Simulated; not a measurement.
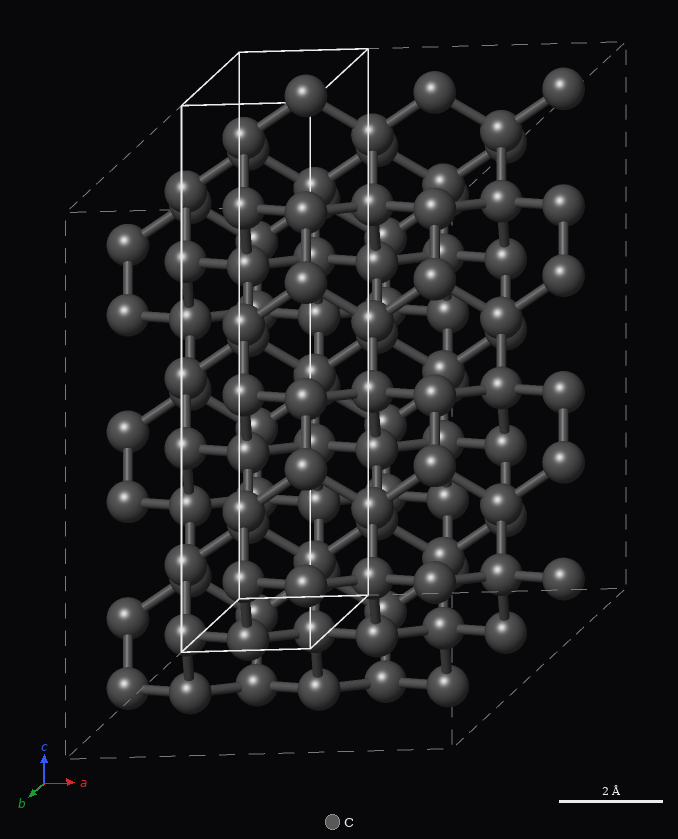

Ball-and-stick representation of a periodic structure, projected from a general direction. The picture spans 3×3×1 cells, one conventional unit cell being drawn with solid lines.

C, space group P-6m2 (No. 187), a = 2.52 Å, b = 2.52 Å, c = 12.06 Å, α = 90.00°, β = 90.00°, γ = 120.00°.

Computational set-up: DFT PBE, scalar-relativistic, plane waves, PAW, a plane-wave cutoff of 420 eV, k-points about 0.29 Å⁻¹ apart, Gaussian smearing of 0.05 eV, no spin polarisation.

**What is the electronic character?**

An insulator at this level, with a gap of 3.17 eV on the k-mesh (the true edges may lie between mesh points, so the gap can be somewhat smaller).

**State the hydrostatic pressure.**

The computed pressure is 24.3 GPa (compressed: it would expand). The stress isn't hydrostatic: its largest component is 83.7 GPa.

The starting point was an entry, possibly a prediction, of the Crystallography Open Database. The cell was then strained or its atoms displaced on purpose. An electronic-structure calculation with the program was run on it.

At this level of theory the run's own cell isn't at rest (compressed, at 24 GPa and forces up to 15.0 eV/Å), so its distances can differ from those at equilibrium, the more so the softer the solid.

Cost: the PBE single point behind this (12 atoms in its input) took 2.5 s of wall time on 2 threads of Arm Neoverse V2, with a peak memory of 0.3 GiB. Launch command: `dft run input.yaml --threads 2 --pin off --max-ram 5120MiB --backend cpu --events-out ev --progress --plain --runs-dir out`. The host was shared with other jobs. The program was a development build.
